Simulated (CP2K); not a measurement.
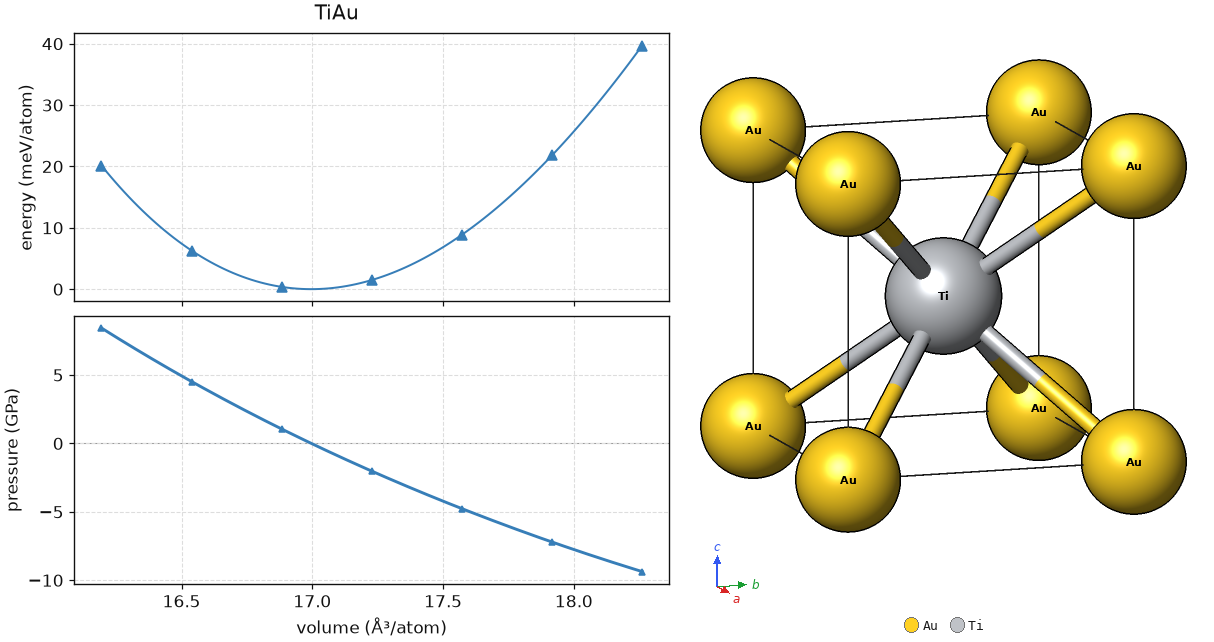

The plot gives the computed energy and pressure against volume for TiAu, space group Pm-3m (No. 221). The conventional cell is drawn beside the plot.

Cell as given: a = 3.254 Å, b = 3.254 Å, c = 3.254 Å, α = 90.00°, β = 90.00°, γ = 90.00°; 2 atoms.

Method: DFT in Gaussian orbitals with a plane-wave density, no spin polarisation; energies at scaled volumes of the given cell, shape and fractions fixed, counted from the fit's minimum, third-order Birch-Murnaghan fit (CP2K 2026.2). Level: PBEsol.

- k mesh: 8×8×8
- occupations: Fermi–Dirac
- smearing width: 0.1 eV
- potentials: GTH PBE with UZH TZVP basis
- density cutoff: 6803 eV
- program settings: ngrids 4, basis sets Au TZVP-MOLOPT-PBE-GTH-q11, basis sets Ti TZVP-MOLOPT-PBE-GTH-q12, cutoff ry 500 Ry, rel cutoff ry 60 Ry

Q: Give the fitted equation-of-state parameters.

A: A third-order Birch–Murnaghan fit gives V0 = 17.00 Å³/atom, B0 = 155 GPa and B′ = 4.8.

Q: What does the pressure do across the range?

A: It falls from 8.43 GPa at volume 16.19 Å³/atom to −9.37 GPa at 18.26 Å³/atom, and changes sign near 17.00 Å³/atom.

Note: spin-orbit coupling left out, heavy elements.

The computed values:

| volume (Å³/atom) | energy (meV/atom) | pressure (GPa) |
| --- | --- | --- |
| 16.19 | 20.14 | 8.43 |
| 16.54 | 6.29 | 4.52 |
| 16.88 | 0.37 | 1.05 |
| 17.23 | 1.49 | −2.03 |
| 17.57 | 8.86 | −4.77 |
| 17.92 | 21.80 | −7.21 |
| 18.26 | 39.67 | −9.37 |

The PBEsol equation of state behind this (2 atoms in its input) took 8.2 min on one thread of Intel Xeon 6975P-C (Granite Rapids). The host was shared, so the time is rough.
